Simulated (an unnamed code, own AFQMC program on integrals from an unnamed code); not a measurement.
**N2 (triplet): AFQMC on the coupled-cluster ladder at distance N1–N2 = 1.035 Å, 6-31G**

How near does AFQMC come to the top of the ladder for N2 (triplet)?

Method: 6-31G, frozen cores; program: unnamed code, Gaussian basis, and an in-house AFQMC program on its integrals; all values are calculated.

To be run: Full CI; PBE (unrestricted); r2SCAN (unrestricted); PBE0 (unrestricted); B3LYP (unrestricted); wB97M-V (unrestricted); B2PLYP (unrestricted); CCSD(T) on UHF; Full CI; Full CI (quintet); CCSDT(Q) on UHF; CCSDTQ on UHF; Phaseless AFQMC, CISD trial on UHF; Phaseless AFQMC, single-determinant trial on UHF; Free-projection AFQMC, CISD trial on UHF; Free-projection AFQMC, CISD trial on UHF.

18 further runs of the same task are left out: 1 for a known fault of the program, 17 that didn't finish.

### Step 1. The geometry

The geometry derives from a PBE0/def2-TZVP stationary point (not a proven minimum). One bond is set to the value named and the two fragments are kept rigid.

2 atoms, charge 0, spin multiplicity 3.

Atoms are counted from 1 here; the program's logs count them from 0.

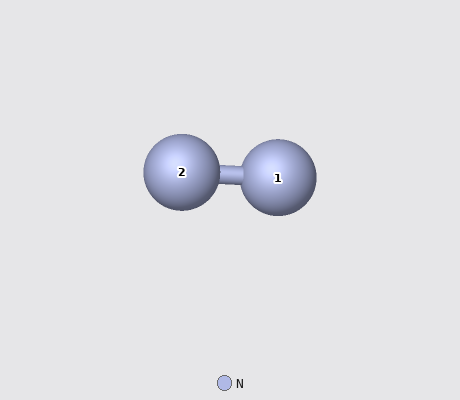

The geometry (nitrogen light blue); atoms are numbered from 1 in the order of the file.

### Step 2. Full CI

The input, in.yaml:

```yaml
crystal:
  periodic: [false, false, false]
  atoms:
    - {symbol: N, position_ang: [0.000000, 0.000000, 0.000000]}
    - {symbol: N, position_ang: [0.000000, 0.000000, 1.035000]}
basis:
  gaussian: {orbitals: 6-31G}
magnetization: {spin_polarized: false, initial_magnetization: 2}
correlation: {method: fci, electrons: outside_noble_gas}
```

Command:

```sh
$ dft run in.yaml --threads 1 --pin off --events-out ev --progress --plain --max-ram 24576MiB --backend cuda --devices 0, --max-vram 18GiB
```

Output:

```text
Functional definition: HF
  name "HF"
  cite "Fock, Z. Phys. 61, 126 (1930) doi:10.1007/BF01340294"
  parent pbe
  exchange = exact_x
  correlation = 0
406 factors; integrals over basis functions are off by at most 2.4e-8 eV
mean field evaluation 1: about -2953.1195 eV, gradient 8.3e0 eV
mean field evaluation 2: about -2953.1372 eV, gradient 8.4e0 eV
mean field evaluation 4: about -2953.4127 eV, gradient 5.5e-1 eV
mean field evaluation 8: about -2953.4137 eV, gradient 3.1e-6 eV
mean field evaluation 16: about -2953.5253 eV, gradient 1.9e0 eV
mean field evaluation 32: about -2954.0106 eV, gradient 3.8e-2 eV
mean field evaluation 64: about -2953.4137 eV, gradient 3.4e-4 eV
mean field evaluation 96: about -2954.0166 eV, gradient 1.1e-3 eV
mean field -2954.01067578 eV, -108.5578900346 hartree, gradient 1.2e-6 eV, S^2 2.000000; 11 other end points of the search recorded, 0 dependent functions left out
mean field evaluation 128: about -2953.6454 eV, gradient 6.5e-1 eV
mean field evaluation 160: about -2954.0748 eV, gradient 5.7e-2 eV
determinant -2954.01067578 eV, -108.5578900346 hartree, with singles and doubles -2958.37206860 eV, -108.7181682643 hartree
determinant -2953.41372346 eV, -108.5359524416 hartree, with singles and doubles -2959.06185646 eV, -108.7435175006 hartree
2 core orbitals not correlated: weight in the atoms' cores, before any rotation towards them, 1.000 or more for the frozen orbitals, at most 0.000 for the correlated occupied ones
reference -2954.01067578 eV, -108.5578900346 hartree; 6, 4 occupied and 10, 12 virtual orbitals, 406 factors
state -2959.29956766 eV, -108.7522532262 hartree
2 core orbitals not correlated: weight in the atoms' cores, before any rotation towards them, 1.000 or more for the frozen orbitals, at most 0.000 for the correlated occupied ones
state -2959.30033986 eV, -108.7522816041 hartree
Total energy: -2959.30033986 eV, -108.7522816041 hartree
```

It took 38 s on 1 × NVIDIA H100 80GB HBM3 with 1 thread of AMD EPYC 7R13 (Zen 3), shared host; peak host memory 0.76 GiB.

From the report: 2,384,928 determinants, symmetry B2g.

### Step 3. PBE (unrestricted)

The input, in.yaml:

```yaml
crystal:
  periodic: [false, false, false]
  atoms:
    - {symbol: N, position_ang: [0.000000, 0.000000, 0.000000]}
    - {symbol: N, position_ang: [0.000000, 0.000000, 1.035000]}
basis:
  gaussian: {orbitals: 6-31G}
magnetization: {spin_polarized: true, initial_magnetization: 2}
hamiltonian: {xc: {name: PBE}}
output: {orbitals: {seedname: orbitals}}
```

Command:

```sh
$ dft run in.yaml --threads 1 --pin off --events-out ev --progress --plain --max-ram 8192MiB --backend cpu
```

Output:

```text
Functional definition: PBE
  name "PBE"
  cite "Perdew, Burke & Ernzerhof, Phys. Rev. Lett. 77, 3865 (1996) doi:10.1103/PhysRevLett.77.3865"
  parent pbe
  parameter kappa = 0.804
  parameter beta = 0.06672455060314922
  exchange = pbe_x(kappa = kappa, mu = beta*pi^2/3)
  correlation = pbe_c(beta = beta)
268 factors; integrals over basis functions are off by at most 1.1e-4 eV
mean field evaluation 1: about -2965.5537 eV, gradient 1.6e1 eV
mean field evaluation 2: about -2965.9266 eV, gradient 1.4e1 eV
mean field evaluation 4: about -2966.8343 eV, gradient 9.4e-2 eV
mean field evaluation 8: about -2966.8275 eV, gradient 1.1e-3 eV
mean field evaluation 16: about -2964.2190 eV, gradient 1.7e0 eV
mean field -2966.82753499 eV, -109.0289009230 hartree, gradient 5.7e-6 eV, S^2 2.001404; 1 other end points of the search recorded, 0 dependent functions left out
reference -2966.82754511 eV, -109.0289012949 hartree; 8, 6 occupied and 10, 12 virtual orbitals, 268 factors
Total energy: -2966.82754511 eV, -109.0289012949 hartree
```

It took 0.37 s on 1 thread of AMD EPYC 7R13 (Zen 3), shared host; peak memory 0.73 GiB.

From the report: ⟨S²⟩ of the determinant 2.001 (pure triplet: 2.00).

### Step 4. r2SCAN (unrestricted)

in.yaml: that of step 3 with these lines changed.

```diff
@@ -8,3 +8,2 @@
 magnetization: {spin_polarized: true, initial_magnetization: 2}
-hamiltonian: {xc: {name: PBE}}
-output: {orbitals: {seedname: orbitals}}
+hamiltonian: {xc: {name: r2SCAN}}
```

Launched as before.

Output:

```text
Functional definition: r2SCAN
  name "r2SCAN"
  cite "Furness, Kaplan, Ning, Perdew & Sun, J. Phys. Chem. Lett. 11, 8208 (2020) doi:10.1021/acs.jpclett.0c02405"
  cite "Furness, Kaplan, Ning, Perdew & Sun, J. Phys. Chem. Lett. 11, 9248 (2020) doi:10.1021/acs.jpclett.0c03077"
  parent r2scan
  parameter k0 = 0.174
  parameter k1 = 0.065
  parameter a1 = 4.9479
  exchange = r2scan_x(k0 = k0, k1 = k1, a1 = a1)
  correlation = r2scan_c
268 factors; integrals over basis functions are off by at most 1.1e-4 eV
mean field evaluation 1: about -2967.4820 eV, gradient 1.3e1 eV
mean field evaluation 2: about -2967.9545 eV, gradient 9.4e0 eV
mean field evaluation 4: about -2968.3711 eV, gradient 1.7e-1 eV
mean field evaluation 8: about -2968.3660 eV, gradient 2.7e-3 eV
mean field evaluation 16: about -2968.3714 eV, gradient 1.8e-2 eV
mean field -2968.36600720 eV, -109.0854387340 hartree, gradient 1.6e-5 eV, S^2 2.003442; 3 other end points of the search recorded, 0 dependent functions left out
reference -2968.36600987 eV, -109.0854388319 hartree; 8, 6 occupied and 10, 12 virtual orbitals, 268 factors
Total energy: -2968.36600987 eV, -109.0854388319 hartree
```

It took 0.79 s on 1 thread of AMD EPYC 7R13 (Zen 3), shared host; peak memory 0.73 GiB.

From the report: ⟨S²⟩ of the determinant 2.003 (pure triplet: 2.00).

### Step 5. PBE0 (unrestricted)

in.yaml: that of step 4 with these lines changed.

```diff
@@ -8,2 +8,3 @@
 magnetization: {spin_polarized: true, initial_magnetization: 2}
-hamiltonian: {xc: {name: r2SCAN}}
+hamiltonian: {xc: {name: PBE0}}
+output: {orbitals: {seedname: orbitals}}
```

Same command.

Output:

```text
Functional definition: PBE0
  name "PBE0"
  cite "Adamo & Barone, J. Chem. Phys. 110, 6158 (1999) doi:10.1063/1.478522"
  cite "Perdew, Burke & Ernzerhof, Phys. Rev. Lett. 77, 3865 (1996) doi:10.1103/PhysRevLett.77.3865"
  parent pbe
  parameter a = 0.25
  parameter kappa = 0.804
  parameter beta = 0.06672455060314922
  exchange = (1 - a)*pbe_x(kappa = kappa, mu = beta*pi^2/3) + a*exact_x
  correlation = pbe_c(beta = beta)
268 factors; integrals over basis functions are off by at most 1.1e-4 eV
mean field evaluation 1: about -2965.9524 eV, gradient 1.1e1 eV
mean field evaluation 2: about -2966.3208 eV, gradient 6.4e0 eV
mean field evaluation 4: about -2966.5135 eV, gradient 1.4e-2 eV
mean field evaluation 8: about -2966.5137 eV, gradient 6.8e-4 eV
mean field evaluation 16: about -2966.5137 eV, gradient 6.5e-6 eV
mean field -2966.51367770 eV, -109.0173668802 hartree, gradient 6.5e-6 eV, S^2 2.002982; 1 other end points of the search recorded, 0 dependent functions left out
reference -2966.51368530 eV, -109.0173671594 hartree; 8, 6 occupied and 10, 12 virtual orbitals, 268 factors
Total energy: -2966.51368530 eV, -109.0173671594 hartree
```

Wall time 0.3 s (1 thread of AMD EPYC 7R13 (Zen 3), shared host); peak memory 0.73 GiB.

From the report: ⟨S²⟩ of the determinant 2.003 (pure triplet: 2.00).

### Step 6. B3LYP (unrestricted)

in.yaml: that of step 5 with these lines changed.

```diff
@@ -8,3 +8,2 @@
 magnetization: {spin_polarized: true, initial_magnetization: 2}
-hamiltonian: {xc: {name: PBE0}}
-output: {orbitals: {seedname: orbitals}}
+hamiltonian: {xc: {name: B3LYP}}
```

The command is unchanged.

Output:

```text
Functional definition: B3LYP
  name "B3LYP"
  cite "Stephens, Devlin, Chabalowski & Frisch, J. Phys. Chem. 98, 11623 (1994) doi:10.1021/j100096a001"
  cite "Becke, Phys. Rev. A 38, 3098 (1988) doi:10.1103/PhysRevA.38.3098"
  cite "Lee, Yang & Parr, Phys. Rev. B 37, 785 (1988) doi:10.1103/PhysRevB.37.785"
  cite "Vosko, Wilk & Nusair, Can. J. Phys. 58, 1200 (1980) doi:10.1139/p80-159"
  parameter a0 = 0.2
  parameter ax = 0.72
  parameter ac = 0.81
  exchange = (1 - a0 - ax)*slater_x + ax*b88_x + a0*exact_x
  correlation = (1 - ac)*vwn_rpa_c + ac*lyp_c
268 factors; integrals over basis functions are off by at most 1.1e-4 eV
mean field evaluation 1: about -2969.1544 eV, gradient 1.3e1 eV
mean field evaluation 2: about -2969.5742 eV, gradient 8.6e0 eV
mean field evaluation 4: about -2969.9223 eV, gradient 1.6e-1 eV
mean field evaluation 8: about -2969.9215 eV, gradient 1.2e-3 eV
mean field evaluation 16: about -2969.9215 eV, gradient 7.9e-6 eV
mean field -2969.92153748 eV, -109.1426034173 hartree, gradient 7.9e-6 eV, S^2 2.002926; 1 other end points of the search recorded, 0 dependent functions left out
reference -2969.92163837 eV, -109.1426071249 hartree; 8, 6 occupied and 10, 12 virtual orbitals, 268 factors
Total energy: -2969.92163837 eV, -109.1426071249 hartree
```

It took 0.31 s on 1 thread of AMD EPYC 7R13 (Zen 3), shared host; peak memory 0.73 GiB.

From the report: ⟨S²⟩ of the determinant 2.003 (pure triplet: 2.00).

### Step 7. wB97M-V (unrestricted)

in.yaml: that of step 6 with these lines changed.

```diff
@@ -8,2 +8,3 @@
 magnetization: {spin_polarized: true, initial_magnetization: 2}
-hamiltonian: {xc: {name: B3LYP}}
+hamiltonian: {xc: {name: wB97M-V}}
+output: {orbitals: {seedname: orbitals}}
```

The command is unchanged.

Output:

```text
Functional definition: wB97M-V
  name "wB97M-V"
  cite "Mardirossian & Head-Gordon, J. Chem. Phys. 144, 214110 (2016) doi:10.1063/1.4952647"
  cite "Becke, J. Chem. Phys. 107, 8554 (1997) doi:10.1063/1.475007"
  cite "Vydrov & Van Voorhis, J. Chem. Phys. 133, 244103 (2010) doi:10.1063/1.3521275"
  # Of w^i u^j: cxij and so on, Table III.
  parameter omega = 0.3/bohr
  parameter cx = 0.15
  parameter cx01 = 1.007
  parameter cx10 = 0.259
  parameter css00 = 0.443
  parameter css04 = -1.437
  parameter css10 = -4.535
  parameter css20 = -3.390
  parameter css43 = 4.278
  parameter cos00 = 1.000
  parameter cos10 = 1.358
  parameter cos20 = 2.924
  parameter cos21 = -8.812
  parameter cos60 = -1.390
  parameter cos61 = 9.142
  parameter b = 6.0
  parameter c = 0.01
  gx(w, u) = 1 - cx + cx01*u + cx10*w
  gss(w, u) = css00 + css04*u^4 + css10*w + css20*w^2 + css43*w^4*u^3
  gos(w, u) = cos00 + cos10*w + (cos20 + cos21*u)*w^2 + (cos60 + cos61*u)*w^6
  exchange = spin_sum(e_x_unif_sr(omega)*gx(b97_w, b97_u_x)) + cx*exact_x_sr(omega) + exact_x_lr(omega)
  correlation = spin_sum(e_c_pw_mod_same_spin*gss(b97_w, b97_u_same))
      + integral(e_c_pw_mod_opposite_spin*gos(b97_w_opposite, b97_u_opposite)) + vv10(b, c)
268 factors; integrals over basis functions are off by at most 1.1e-4 eV
78 factors; integrals over basis functions are off by at most 2.8e-6 eV
mean field evaluation 1: about -2968.6266 eV, gradient 7.1e0 eV
mean field evaluation 2: about -2968.8890 eV, gradient 2.2e0 eV
mean field evaluation 4: about -2968.9131 eV, gradient 5.2e-2 eV
mean field evaluation 8: about -2968.9107 eV, gradient 7.1e-4 eV
mean field evaluation 16: about -2967.9977 eV, gradient 3.3e0 eV
mean field -2968.91072175 eV, -109.1054566242 hartree, gradient 7.9e-6 eV, S^2 2.002776; 2 other end points of the search recorded, 0 dependent functions left out
reference -2968.91073366 eV, -109.1054570619 hartree; 8, 6 occupied and 10, 12 virtual orbitals, 268 factors
Total energy: -2968.91073366 eV, -109.1054570619 hartree
```

Wall time 0.97 s (1 thread of AMD EPYC 7R13 (Zen 3), shared host); peak memory 0.73 GiB.

From the report: ⟨S²⟩ of the determinant 2.003 (pure triplet: 2.00).

### Step 8. B2PLYP (unrestricted)

in.yaml: that of step 7 with these lines changed.

```diff
@@ -8,3 +8,3 @@
 magnetization: {spin_polarized: true, initial_magnetization: 2}
-hamiltonian: {xc: {name: wB97M-V}}
-output: {orbitals: {seedname: orbitals}}
+hamiltonian: {xc: {name: B2PLYP}}
+correlation: {electrons: outside_noble_gas}
```

Launched as before.

Output:

```text
Functional definition: B2PLYP
  name "B2PLYP"
  cite "Grimme, J. Chem. Phys. 124, 034108 (2006) doi:10.1063/1.2148954"
  cite "Becke, Phys. Rev. A 38, 3098 (1988) doi:10.1103/PhysRevA.38.3098"
  cite "Lee, Yang & Parr, Phys. Rev. B 37, 785 (1988) doi:10.1103/PhysRevB.37.785"
  parameter a = 0.53
  parameter c = 0.27
  exchange = (1 - a)*b88_x + a*exact_x
  correlation = (1 - c)*lyp_c + c*(mp2_os + mp2_ss)
268 factors; integrals over basis functions are off by at most 1.1e-4 eV
mean field evaluation 1: about -2964.1796 eV, gradient 7.3e0 eV
mean field evaluation 2: about -2964.1882 eV, gradient 7.3e0 eV
mean field evaluation 4: about -2964.4644 eV, gradient 4.9e-1 eV
mean field evaluation 8: about -2964.4653 eV, gradient 8.9e-4 eV
mean field evaluation 16: about -2964.3976 eV, gradient 1.0e0 eV
mean field evaluation 32: about -2964.0794 eV, gradient 2.4e0 eV
mean field -2964.46532997 eV, -108.9420914895 hartree, gradient 2.5e-6 eV, S^2 2.006115; 6 other end points of the search recorded, 0 dependent functions left out
2 core orbitals not correlated: weight in the atoms' cores, before any rotation towards them, 1.000 or more for the frozen orbitals, at most 0.000 for the correlated occupied ones
reference -2964.46539513 eV, -108.9420938844 hartree; 6, 4 occupied and 10, 12 virtual orbitals, 268 factors
second order -7.07394167 eV of doubles, -0.00000000 eV of singles
Total energy: -2966.37535939 eV, -109.0122837760 hartree
```

Wall time 0.52 s (1 thread of AMD EPYC 7R13 (Zen 3), shared host); peak memory 0.73 GiB.

From the report: ⟨S²⟩ of the determinant 2.006 (pure triplet: 2.00).

### Step 9. CCSD(T) on UHF

in.yaml: that of step 8 with these lines changed.

```diff
@@ -8,3 +8,2 @@
 magnetization: {spin_polarized: true, initial_magnetization: 2}
-hamiltonian: {xc: {name: B2PLYP}}
-correlation: {electrons: outside_noble_gas}
+correlation: {method: ccsd_t, electrons: outside_noble_gas, hamiltonian_folder: ham}
```

Command:

```sh
$ dft run in.yaml --threads 1 --pin off --events-out ev --progress --plain --max-ram 24576MiB --backend cuda --devices 0, --max-vram 18GiB
```

Output:

```text
Functional definition: HF
  name "HF"
  cite "Fock, Z. Phys. 61, 126 (1930) doi:10.1007/BF01340294"
  parent pbe
  exchange = exact_x
  correlation = 0
268 factors; integrals over basis functions are off by at most 1.1e-4 eV
mean field evaluation 1: about -2953.2526 eV, gradient 7.5e0 eV
mean field evaluation 2: about -2953.2708 eV, gradient 7.5e0 eV
mean field evaluation 4: about -2953.6176 eV, gradient 4.7e-1 eV
mean field evaluation 8: about -2953.6194 eV, gradient 2.8e-2 eV
mean field evaluation 16: about -2953.6191 eV, gradient 1.4e-5 eV
mean field evaluation 32: about -2954.0144 eV, gradient 4.1e-1 eV
mean field evaluation 64: about -2953.6186 eV, gradient 8.7e-1 eV
mean field evaluation 96: about -2953.6191 eV, gradient 2.5e-4 eV
mean field evaluation 128: about -2954.0748 eV, gradient 7.3e-2 eV
mean field evaluation 160: about -2953.6191 eV, gradient 3.3e-4 eV
mean field evaluation 192: about -2954.0748 eV, gradient 1.0e-4 eV
mean field evaluation 224: about -2950.3157 eV, gradient 1.4e-4 eV
mean field evaluation 256: about -2953.6191 eV, gradient 2.4e-2 eV
mean field evaluation 288: about -2953.6191 eV, gradient 5.7e-6 eV
mean field -2954.07480495 eV, -108.5602467382 hartree, gradient 9.2e-7 eV, S^2 2.004829; 13 other end points of the search recorded, 0 dependent functions left out
determinant -2954.07480495 eV, -108.5602467382 hartree, with singles and doubles -2958.37226045 eV, -108.7181753148 hartree
determinant -2953.77958345 eV, -108.5493975479 hartree, with singles and doubles -2959.08884887 eV, -108.7445094537 hartree
determinant -2953.61907207 eV, -108.5434988635 hartree, with singles and doubles -2959.07899743 eV, -108.7441474197 hartree
determinant -2952.97010687 eV, -108.5196498325 hartree, with singles and doubles -2957.08175018 eV, -108.6707499371 hartree
determinant -2954.07480495 eV, -108.5602467382 hartree, with singles and doubles -2958.38274269 eV, -108.7185605301 hartree
determinant -2953.77958345 eV, -108.5493975479 hartree, with singles and doubles -2959.09765054 eV, -108.7448329088 hartree
determinant -2953.61907207 eV, -108.5434988635 hartree, with singles and doubles -2959.07915287 eV, -108.7441531319 hartree
2 core orbitals not correlated: weight in the atoms' cores, before any rotation towards them, 1.000 or more for the frozen orbitals, at most 0.000 for the correlated occupied ones
reference -2953.61907207 eV, -108.5434988635 hartree; 6, 4 occupied and 10, 12 virtual orbitals, 268 factors
second order -5.37391693 eV of doubles, -0.00000000 eV of singles
cycle   1  -5.16971093 eV  change   -1.4e-1 eV  update   6.0e-2
cycle   2  -5.40167498 eV  change   -2.3e-1 eV  update   2.4e-2
cycle   3  -5.45391542 eV  change   -5.2e-2 eV  update   9.4e-3
cycle   4  -5.45973338 eV  change   -5.8e-3 eV  update   3.0e-3
cycle   5  -5.45992502 eV  change   -1.9e-4 eV  update   6.8e-4
cycle   6  -5.46009586 eV  change   -1.7e-4 eV  update   1.5e-4
cycle   7  -5.46008232 eV  change    1.4e-5 eV  update   4.3e-5
cycle   8  -5.46007922 eV  change    3.1e-6 eV  update   1.6e-5
cycle   9  -5.46008045 eV  change   -1.2e-6 eV  update   5.8e-6
perturbative correction -0.17077076 eV, -0.0062757095 hartree
WARN: these amplitudes may be one of several solutions (largest doubles amplitude 0.12, level shift 2.18 eV)
Total energy: -2959.24992327 eV, -108.7504288287 hartree
```

Wall time 14 s (1 × NVIDIA H100 80GB HBM3 with 1 thread of AMD EPYC 7R13 (Zen 3), shared host); peak host memory 0.76 GiB.

From the report: ⟨S²⟩ of the determinant 2.013 (pure triplet: 2.00); correlation -5.6309 eV; T1 0.014; largest double amplitude 0.12. The report flags that the cluster equations may have other roots.

This run also writes the integrals to the folder ham.

### Step 10. Full CI

The input, in.yaml:

```yaml
hamiltonian:
  integrals:
    folder: ../ham
correlation: {method: fci}
```

The command is unchanged.

Output:

```text
Functional definition: HF
  name "HF"
  cite "Fock, Z. Phys. 61, 126 (1930) doi:10.1007/BF01340294"
  parent pbe
  exchange = exact_x
  correlation = 0
reference -2953.61907207 eV, -108.5434988635 hartree; 6, 4 occupied and 10, 12 virtual orbitals, 268 factors
state -2959.30081421 eV, -108.7522990361 hartree
Total energy: -2959.30081421 eV, -108.7522990361 hartree
```

Run time: 36 s. Hardware: 1 × NVIDIA H100 80GB HBM3 with 1 thread of AMD EPYC 7R13 (Zen 3), shared host; peak host memory 0.73 GiB.

From the report: 1,822,016 determinants.

### Step 11. Full CI (quintet)

The input, in.yaml:

```yaml
crystal:
  periodic: [false, false, false]
  atoms:
    - {symbol: N, position_ang: [0.000000, 0.000000, 0.000000]}
    - {symbol: N, position_ang: [0.000000, 0.000000, 1.035000]}
basis:
  gaussian: {orbitals: 6-31G}
magnetization: {spin_polarized: false, initial_magnetization: 4}
correlation: {method: fci, electrons: outside_noble_gas}
```

Launched as before.

Output:

```text
Functional definition: HF
  name "HF"
  cite "Fock, Z. Phys. 61, 126 (1930) doi:10.1007/BF01340294"
  parent pbe
  exchange = exact_x
  correlation = 0
408 factors; integrals over basis functions are off by at most 2.0e-8 eV
mean field evaluation 1: about -2946.1324 eV, gradient 1.3e1 eV
mean field evaluation 2: about -2946.1463 eV, gradient 1.3e1 eV
mean field evaluation 4: about -2946.9290 eV, gradient 7.9e-1 eV
mean field evaluation 8: about -2946.9318 eV, gradient 6.5e-6 eV
mean field evaluation 16: about -2946.9487 eV, gradient 6.2e-1 eV
mean field evaluation 32: about -2947.0403 eV, gradient 5.4e-4 eV
mean field evaluation 64: about -2947.0292 eV, gradient 1.9e-5 eV
mean field evaluation 96: about -2946.7933 eV, gradient 5.0e-6 eV
mean field evaluation 128: about -2946.9318 eV, gradient 2.7e-2 eV
mean field evaluation 160: about -2946.7940 eV, gradient 1.9e-1 eV
mean field -2947.03956155 eV, -108.3017063119 hartree, gradient 2.3e-6 eV, S^2 6.000000; 18 other end points of the search recorded, 0 dependent functions left out
mean field evaluation 192: about -2947.2181 eV, gradient 1.3e-2 eV
mean field evaluation 224: about -2947.3075 eV, gradient 2.1e-2 eV
mean field evaluation 256: about -2947.3075 eV, gradient 7.3e-2 eV
determinant -2947.02916398 eV, -108.3013242083 hartree, with singles and doubles -2950.68122820 eV, -108.4355350927 hartree
determinant -2946.93176738 eV, -108.2977449491 hartree, with singles and doubles -2950.66052916 eV, -108.4347744173 hartree
determinant -2946.79334747 eV, -108.2926581111 hartree, with singles and doubles -2949.56228447 eV, -108.3944146690 hartree
determinant -2947.02916398 eV, -108.3013242083 hartree, with singles and doubles -2950.68127155 eV, -108.4355366858 hartree
determinant -2946.93176738 eV, -108.2977449491 hartree, with singles and doubles -2950.66068201 eV, -108.4347800342 hartree
2 core orbitals not correlated: weight in the atoms' cores, before any rotation towards them, 1.000 or more for the frozen orbitals, at most 0.000 for the correlated occupied ones
reference -2947.02916398 eV, -108.3013242083 hartree; 7, 3 occupied and 9, 13 virtual orbitals, 408 factors
state -2950.74701233 eV, -108.4379526150 hartree
Total energy: -2950.74701233 eV, -108.4379526150 hartree
```

Run time: 55 s. Hardware: 1 × NVIDIA H100 80GB HBM3 with 1 thread of AMD EPYC 7R13 (Zen 3), shared host; peak host memory 0.77 GiB.

From the report: 800,800 determinants, symmetry B2u.

[end of part 1 of 2]
